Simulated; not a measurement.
# Cs_Sr (+1) in a 54-atom cell of SrO (Fm-3m), part 2 of 2

One charge state (+1) of a substitutional impurity in SrO (Fm-3m), run in a cell of 54 host atoms with 1 Sr taken out and 1 Cs put in.

Plane-wave PAW DFT, r2SCAN; relaxation and single points of a defect supercell at fixed charge in a uniform background.

So far: The starting structure; Relaxing the atoms, r2SCAN.

## 2. Relaxing the atoms, r2SCAN (continued)

Level of this step: plane-wave PAW DFT, r2SCAN; relaxation of all atoms of a defect supercell at fixed charge in a uniform background; PAW set soft_1.

The steps of the relaxation:

| step | energy less that of the first step (eV) | largest force component (eV/Å) |
| --- | --- | --- |
| 1 | 0.0000 | 1.4794 |
| 2 | -1.0077 | 0.5601 |
| 3 | -1.2095 | 0.1005 |
| 4 | -1.2158 | 0.0650 |
| 5 | -1.2185 | 0.0357 |
| 6 | -1.2181 | 0.0437 |
| 7 | -1.2191 | 0.0085 |

Relaxation step 6 was tried and not accepted.

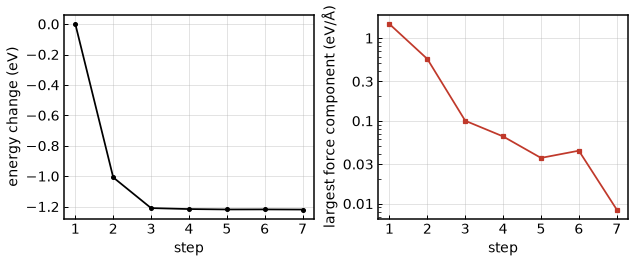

Energy and largest force along the relaxation.

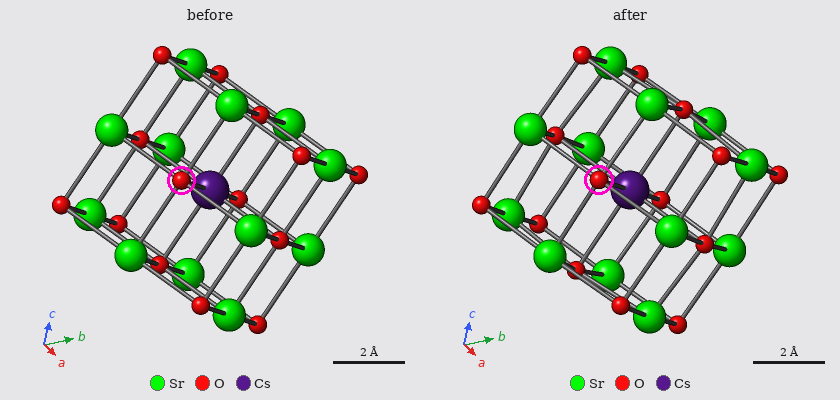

Before and after: the atoms that start within 5 Å of the centre. O48, which moves most, is ringed if it is among them.

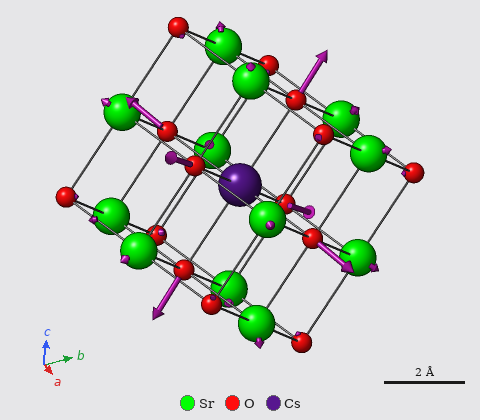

Displacements in the relaxation from the typed sites near the centre, exaggerated, the mean shift taken out; the longest in the cell stands for 0.18 Å.

The atoms that moved most (Å, from the sites as typed, ahead of the random displacement, the mean shift of all atoms taken out):

| atom | dx | dy | dz | length |
| --- | --- | --- | --- | --- |
| O48 | -0.009 | 0.177 | -0.008 | 0.177 |
| O34 | 0.009 | -0.176 | 0.008 | 0.177 |
| O30 | 0.009 | 0.008 | -0.176 | 0.176 |
| O52 | -0.010 | -0.008 | 0.176 | 0.176 |
| O36 | 0.175 | -0.009 | -0.010 | 0.175 |
| O46 | -0.174 | 0.009 | 0.010 | 0.175 |
| Sr15 | 0.027 | -0.028 | 0.000 | 0.039 |
| Sr43 | -0.027 | 0.000 | 0.028 | 0.039 |

The largest force component ends at 0.0085 eV/Å, within the tolerance of 0.02 eV/Å. The energy fell by 1.22 eV, counted from the randomly displaced start.

Neighbours of Cs27 at the end:

| atom | distance (Å) |
| --- | --- |
| O36 | 2.754 |
| O46 | 2.755 |
| O52 | 2.756 |
| O48 | 2.756 |
| O30 | 2.757 |
| O34 | 2.757 |
| Sr33 | 3.682 |
| Sr45 | 3.682 |
| Sr29 | 3.682 |
| Sr21 | 3.683 |
| Sr9 | 3.683 |
| Sr25 | 3.683 |
| Sr23 | 3.687 |
| Sr31 | 3.687 |
| Sr11 | 3.688 |
| Sr39 | 3.688 |

## 3. Single point on the relaxed structure

The relaxed structure is kept and the sampling changed to a 2×2×2 shifted mesh. This run also reports how far each state near the gap is spread, and the spin density at the nuclei.

The sampling is now a 2×2×2 shifted mesh.

Input file qp1_M2.point/input.yaml:

```yaml
crystal:
  checkpoint: "../qp1_M2.relax.run"
  host: checkpoint
total_charge: 1
basis:
  ecutwfc: 500
  xc_grid: 2
hamiltonian:
  xc: r2scan
  pseudopotentials: { kind: paw, paw: { folder: soft_1 } }
kpoints:
  mp_grid: { grid: [2, 2, 2], shift: [0.5, 0.5, 0.5] }
magnetization:
  spin_polarized: true
  initial_magnetization: 2
  spin_locking: { lock_magnetization: hard }
scf:
  occupations: { method: fermi_dirac, width: 0.01 }
  max_iter: 60
output:
  forces: true
  eigenvalues: true
  charged_corrections:
    epsilon: 3.86
    static_epsilon: 21.43
    defect_position: [0.5, 0.5, 0.5]
  eigenstates: { localisation: true }
  populations: true
  efg: {}
checkpoint:
  read: "../qp1_M2.relax.run"
  write: "../qp1_M2.point.run"
  compress: false
  write_wavefunctions: false
  write_every: 100000
```

On the command line:

```console
$ dft run input.yaml --threads 4 --pin off --max-ram 15073MiB --backend cpu --events-out ev --progress --plain --runs-dir out
```

Numbers of over 12 decimals in the logs are rounded to 6 here.

Log:

```text
[...]
crystal.checkpoint: the structure is that of <dir>, a `relax` run, at its step 7: its result, under r2scan at a charge of 1 e; 54 atoms read, 0 with a starting moment; crystal.structure_sha256 for this input is
Sr, Cs: output.efg is read without spin–orbit coupling, which moves field gradients at and beside such atoms by some per cent and up to a factor of two; PAW files take it under magnetization.noncollinear and magnetization.spin_orbit
[...]
Crystal: 54 atoms, lattice volume = 927.516 Å³
Basis set: ecut = 500 eV, 23505 PW (Γ), exchange–correlation on 160×160×160 points (8 copies of the dense FFT grid, shifted against one another)
Bands: 270, of which v1, the nominal top of the filled ones, is band 215 counted from 1 (214 counted from 0)
Symmetry: 1 space group operations
[...]
k-points: 4 of 8 (time reversal used)
[...]
Stability of the state it starts from, as read at its close in the collinear treatment: not read, because the mixer in use, unlike msr1, does not test its closes by its own steps (another_mixer); its run was given moments
Starting moments: Σ|m| = 2 μB on 54 of 54 sites; this step starts from the density that it was given
[...]
SCF iter   1: F=—  HF=-113563.936152 eV  |F-HF|=—  |Δ(HF+E_count)|=         —  Δρ=9.22e-4 (↑2.40e-4 ↓9.22e-4)  dr2=5.88e-3  dr2_τ=6.95e-5  dr2_m=1.72e-3  M=2.000 μB ∫|m|=2.333 μB  β_m=1.20  ethr=1.25e-6  ⟨swp⟩=9.8  Hψ=20484  notcnv=0  defer=70
[...]
spin=Collinear: Kerker preconditioning applied to the charge; magnetization (m = ρ↑ − ρ↓) channel mixes plain (no charge-response kernel on spin).
SCF iter   2: F=—  HF=-113563.938329 eV  |F-HF|=—  |Δ(HF+E_count)|=   2.18e-3  Δρ=6.09e-4 (↑3.37e-4 ↓6.09e-4)  dr2=4.64e-3  dr2_τ=2.54e-5  dr2_m=2.43e-4  M=2.000 μB ∫|m|=2.331 μB  β_m=1.20  ethr=1.25e-6  ⟨swp⟩=2.5  Hψ=4061  notcnv=0  defer=116  κ⁻¹=1.0e0(r=1)
[...]
SCF iter  25: F=-113563.939651 eV  HF=-113563.939651 eV  |F-HF|=1.10e-8  |Δ(HF+E_count)|=   1.09e-9  Δρ=6.05e-7 (↑3.75e-7 ↓6.05e-7)  dr2=1.62e-8  dr2_τ=1.03e-10  dr2_m=5.73e-10  M=2.000 μB ∫|m|=2.331 μB  ethr=2.33e-11  ⟨swp⟩=2.0  Hψ=5613  notcnv=0
SCF 1 converged in 25 iterations: F = -113563.939651 eV  dr2 = 1.62e-8
[...]
at 1 of the mixer's solves, the last at iteration 3, it left a direction of its history that read negative out of its fit and stepped the other way along it
this state was not tested for a lower state beside it, because the mixer in use, unlike msr1, does not test its closes by its own steps (another_mixer; see scf.mixing.algorithm and scf.lower_state_search)
SCF converged after 25 iterations
Magnetization: 2.0000 μB (216.0000 up, 214.0000 down)
Absolute magnetization: 2.3273 μB (∫|ρ↑−ρ↓|, with the PAW one-centre terms)
[...]
Per-site moments (μB) at R_I (Å): [(-6.139648628644303e-5, 1.064281), (0.152228, 1.053996), (-4.924823818108988e-5, 1.063796), [... 51 left out ...]
Free energy (F): -113563.939651 eV
[...]
Internal energy: -113563.923569 eV  (E = F + TS)
E sigma→0 (E₀):  -113563.931610 eV
Entropy (-TS):   -0.016082 eV (-0.298 meV/atom)
Fermi energy:    7.734920 (↑ 9.571934, ↓ 7.734920) eV
[...]
--- Forces (eV/Å), atoms counted from 1 ---
  atom   1  Sr    -0.00093023    -0.00038769     0.00011316
  atom   2  O      0.00169821    -0.00102831     0.00180680
  [... 6 atoms left out ...]
  atom   9  Sr     0.00111470    -0.00318011    -0.00119125
  [... 11 atoms left out ...]
  atom  21  Sr    -0.00494020     0.00062824    -0.00050935
  [... 3 atoms left out ...]
  atom  25  Sr    -0.00155086     0.00073995     0.00057199
  [... 1 atom left out ...]
  atom  27  Cs    -0.00181343    -0.00127343    -0.00064993
  [... 2 atoms left out ...]
  atom  30  O     -0.02805093    -0.02060153    -0.00076761
  [... 3 atoms left out ...]
  atom  34  O     -0.02588309    -0.00033467    -0.02152215
  [... 1 atom left out ...]
  atom  36  O      0.00337720     0.02651808     0.02966822
  [... 9 atoms left out ...]
  atom  46  O     -0.00135412    -0.02562787    -0.02937864
  [... 1 atom left out ...]
  atom  48  O      0.02575669     0.00115790     0.02132888
  [... 3 atoms left out ...]
  atom  52  O      0.02984750     0.02219356     0.00343345
  [... 2 atoms left out ...]
  max |Σ_I F_I| component: 5.10e-4 eV/Å
--- PAW observables at the nuclei: V_zz in 10²¹ V/m², potentials from the cell's mean, atoms counted from 1 ---
  [... 16 lines on atoms farther from the defect left out ...]
  atom   9  Sr V_zz =    +2.835761   η = 0.0467   by run symmetry: allowed
            electrostatic potential = -5511.376413 V   contact ρ = 414135.660566 e/Å³   contact ρ_s (e/Å³): all electrons -0.108478, valence -0.103007
  [... 22 lines on atoms farther from the defect left out ...]
  atom  21  Sr V_zz =    +2.856036   η = 0.0934   by run symmetry: allowed
[...]
atom  25  Sr V_zz =    +2.846670   η = 0.0763   by run symmetry: allowed
[...]
atom  27  Cs V_zz =    -1.646231   η = 0.3189   by run symmetry: allowed
[...]
atom  30  O  V_zz =    +5.930186   η = 0.0037   by run symmetry: allowed
[...]
atom  34  O  V_zz =    +5.937835   η = 0.0040   by run symmetry: allowed
[...]
atom  36  O  V_zz =    +6.126531   η = 0.0033   by run symmetry: allowed
[...]
atom  46  O  V_zz =    +6.106910   η = 0.0033   by run symmetry: allowed
[...]
atom  48  O  V_zz =    +5.937271   η = 0.0039   by run symmetry: allowed
[...]
atom  52  O  V_zz =    +5.958314   η = 0.0037   by run symmetry: allowed
[...]
--- Charged-cell corrections in eV (Makov–Payne, q = +1.000 e, ε = 3.860 of the electrons, 21.430 with the ions) ---
[...]
E_corr1          = +0.552417  (monopole, q²α_M/2εL)
  F Makov-Payne    = n/a  (the rows are of the electrons' constant alone; dft place-levels tells what screens the charge)
[...]
--- Band table (eV; the first three rows and the last of 8) ---
[...]
[... further k-points left out ...]
--- Löwdin populations: 54 sites ---
  site symbol       q [e]    m [muB]
     0     Sr      8.3307    -0.0002
     1      O      7.3044     0.1604
  [... 6 atoms left out ...]
     8     Sr      8.3212    -0.0026
  [... 11 atoms left out ...]
    20     Sr      8.3212    -0.0026
  [... 3 atoms left out ...]
    24     Sr      8.3212    -0.0026
  [... 1 atom left out ...]
    26     Cs      8.0418     0.1015
  [... 2 atoms left out ...]
    29      O      7.2249     0.2971
  [... 3 atoms left out ...]
    33      O      7.2247     0.2974
  [... 1 atom left out ...]
    35      O      7.2211     0.3037
  [... 9 atoms left out ...]
    45      O      7.2216     0.3027
  [... 1 atom left out ...]
    47      O      7.2246     0.2976
  [... 3 atoms left out ...]
    51      O      7.2242     0.2983
  [... 2 atoms left out ...]
  spilling = 0.017408 (of n_electrons = 430.000000)
```

Wall time 6.6 min (4 threads of Arm Neoverse V2, shared host); peak memory 6.5 GiB; 25 min of CPU time.

Under r2SCAN at a 2×2×2 shifted mesh the largest force component on this structure is 0.03 eV/Å.

From eigenstates.tsv, first k-point; energies on the run's zero. The participation number counts the atoms that a state is spread over, of 54; bands count from 0.

| spin | band | energy (eV) | occupation | participation | largest share on | share |
| --- | --- | --- | --- | --- | --- | --- |
| down | 208 | 7.433 | 1.00 | 16.5 | O54 | 0.11 |
| down | 209 | 7.433 | 1.00 | 16.5 | O28 | 0.11 |
| down | 210 | 7.444 | 1.00 | 17.0 | O22 | 0.09 |
| down | 211 | 7.524 | 1.00 | 21.4 | O10 | 0.07 |
| down | 212 | 7.525 | 1.00 | 21.3 | O54 | 0.07 |
| down | 213 | 7.728 | 0.66 | 9.5 | O52 | 0.13 |
| down | 214 | 7.753 | 0.15 | 6.6 | O34 | 0.22 |
| down | 215 | 7.754 | 0.13 | 6.5 | O36 | 0.25 |
| down | 216 | 11.850 | 0.00 | 48.1 | Cs27 | 0.04 |
| down | 217 | 11.916 | 0.00 | 48.9 | Cs27 | 0.04 |
| down | 218 | 11.917 | 0.00 | 48.9 | Cs27 | 0.04 |
| up | 210 | 7.419 | 1.00 | 20.1 | O10 | 0.07 |
| up | 211 | 7.422 | 1.00 | 15.7 | O54 | 0.12 |
| up | 212 | 7.423 | 1.00 | 15.7 | O28 | 0.12 |
| up | 213 | 7.434 | 1.00 | 16.2 | O22 | 0.09 |
| up | 214 | 7.511 | 1.00 | 19.8 | O28 | 0.07 |
| up | 215 | 7.512 | 1.00 | 19.7 | O54 | 0.07 |
| up | 216 | 11.847 | 0.00 | 48.0 | Cs27 | 0.04 |
| up | 217 | 11.914 | 0.00 | 48.8 | Cs27 | 0.04 |
| up | 218 | 11.915 | 0.00 | 48.8 | Cs27 | 0.04 |
| up | 219 | 12.376 | 0.00 | 48.2 | Cs27 | 0.04 |
| up | 220 | 12.377 | 0.00 | 48.2 | Cs27 | 0.04 |

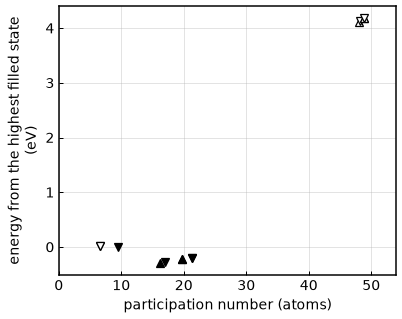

States next to the filling edge at the first k-point: energy against spread. Filled marks are occupied, open marks empty; triangles up and down are the spins.

Löwdin populations of the atoms near the centre, and their excess over far atoms of the same element, which can also hold differences between inequivalent host sites (the log counts sites from 0):

| atom | distance from the centre (Å) | electrons | excess |
| --- | --- | --- | --- |
| Cs27 | 0.01 | 8.042 | - |
| O30 | 2.75 | 7.225 | -0.140 |
| O34 | 2.75 | 7.225 | -0.140 |
| O36 | 2.75 | 7.221 | -0.144 |
| O46 | 2.76 | 7.222 | -0.143 |
| O48 | 2.76 | 7.225 | -0.140 |
| O52 | 2.76 | 7.224 | -0.141 |
| Sr9 | 3.67 | 8.321 | -0.005 |

The largest moments in the atoms' spheres: O36 0.28, O46 0.28, O52 0.28, O48 0.28, O34 0.28, O30 0.28 μB.

Contact couplings A = (2/3) μ0 ge μB gN μN ρs / (2S h), for each element's most abundant magnetic isotope:

| atom | isotope | distance from the centre (Å) | contact spin density (e/Å³) | A (MHz) |
| --- | --- | --- | --- | --- |
| Cs27 | 133Cs | 0.01 | -0.522 | -22.8 |
| O36 | 17O | 2.75 | 0.295 | -13.2 |
| O46 | 17O | 2.76 | 0.293 | -13.2 |
| O52 | 17O | 2.76 | 0.288 | -12.9 |
| O48 | 17O | 2.76 | 0.288 | -12.9 |
| O34 | 17O | 2.75 | 0.287 | -12.9 |
| O30 | 17O | 2.75 | 0.287 | -12.9 |
| O2 | 17O | 7.73 | 0.148 | -6.7 |
| Sr33 | 87Sr | 3.69 | -0.110 | 1.6 |
| Sr29 | 87Sr | 3.69 | -0.109 | 1.6 |

From the caveats of place-levels on the r2SCAN run of this state at a 2×2×2 shifted mesh, each cut to its opening words:

- charge +1 (2 μB): it parts from the run at its places by a charge that spreads by about 2.2 Å along one vector (1.5 Å or more is wide), by its potential at epsilon 3.86, taken [...]
- charge +1 (2 μB): its alignment with the host at atomic sites is doubtful: the cell is too small to show whether the defect's potential has decayed: take a larger one
- charge +1 (2 μB): flagged: stability check not made

## 4. Summary of results

```
charge                                                                 : +1
total moment                                                           : 2.00 μB, locked in the input
energy gained in the first finished relaxation of this state as set up : 1.22 eV, from the randomly displaced start
largest displacement from the ideal sites                              : 0.18 Å
neighbours of Cs27                                                     : O 2.75, O 2.76, O 2.76, O 2.76, O 2.76, O 2.76 Å
correction by place-levels, image charge and alignment (r2SCAN)        : 0.18 eV
move of Cs27 off its site                                              : 0.00 Å
states at the filling edge                                             : filled in part
largest moment in an atom's sphere                                     : 0.28 μB on O36; 5 others come within a tenth of that
```

At charge +1 the cell relaxes by 1.22 eV from its start (a figure that depends in part on that start) in its first finished relaxation; after the last one (r2SCAN) atoms stand up to 0.18 Å from the ideal sites. place-levels (r2SCAN) holds charge +1 at 2 μB (lowest) and 0 μB (0.30 eV over the lowest), and puts (+1/0) at 0.08 eV above the valence top, with a gap of 3.80 eV. The energy fell by 1.219 eV from the randomly displaced start; against the sites as typed, O48 ends farthest off, by 0.18 Å, once the mean shift is taken out. Against a neutral run at the same places, place-levels reads the difference in charge as wide (2.17 Å where it is widest against the cell, wide from 1.55 Å); the carrier so read can be that of either run. Under r2SCAN at a 2×2×2 shifted mesh, some levels at the filling edge are filled in part, under a smearing of 0.01 eV. What this leaves open: r2SCAN makes the gap too small and tends to spread out bound carriers; spin–orbit coupling, which can matter with heavy atoms, is left out.

[Logs are printed without paths, hosts, clocks, repeated set-up lines and the standing remarks that a program may print on its own settings, such as how far it seeks lower states.]

[Hosts, paths, dates, database ids (printed as entryN), source tags and the programs' standing remarks are cut or masked in the printed files.]

[A defect's name tells the site on which it was built; relaxed atoms can leave that site.]

[For some hosts the program warned that the k-mesh of the response run may be too coarse for force constants and the static dielectric constant; such warnings are not shown here.]
